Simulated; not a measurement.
# RuF₃: which moments are parallel?

RuF₃ in the triclinic space group P1̄. Collinear spins, PBEsol+U. Red arrows stand for moments up, blue ones for moments down; the arrows' direction in space is only a way to draw them. Other atoms are drawn small. Thin lines mark a cell that repeats in the calculation.

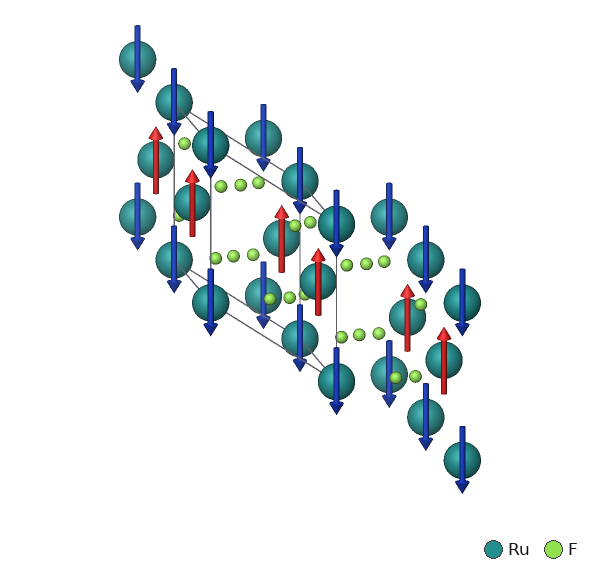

The Ru atoms carry 0.61 μB each, as the program attributes them to the atoms. Counted once each, as many moments point up as down, so the order is antiferromagnetic; the picture shows some atoms more than once. Seen from any one Ru atom, all six Ru at 3.66 Å are antiparallel; both Ru at 4.91 Å are parallel; all four Ru at 4.98 Å are parallel. Whether this order is the lowest in energy takes runs of other orders to tell.

Run time: 55 s on 4 threads of Arm Neoverse V1, shared host (SCF, PBEsol+U, spin-polarised, RuF3, 8 atoms, k-mesh 8×8×6, cutoff 420 eV).
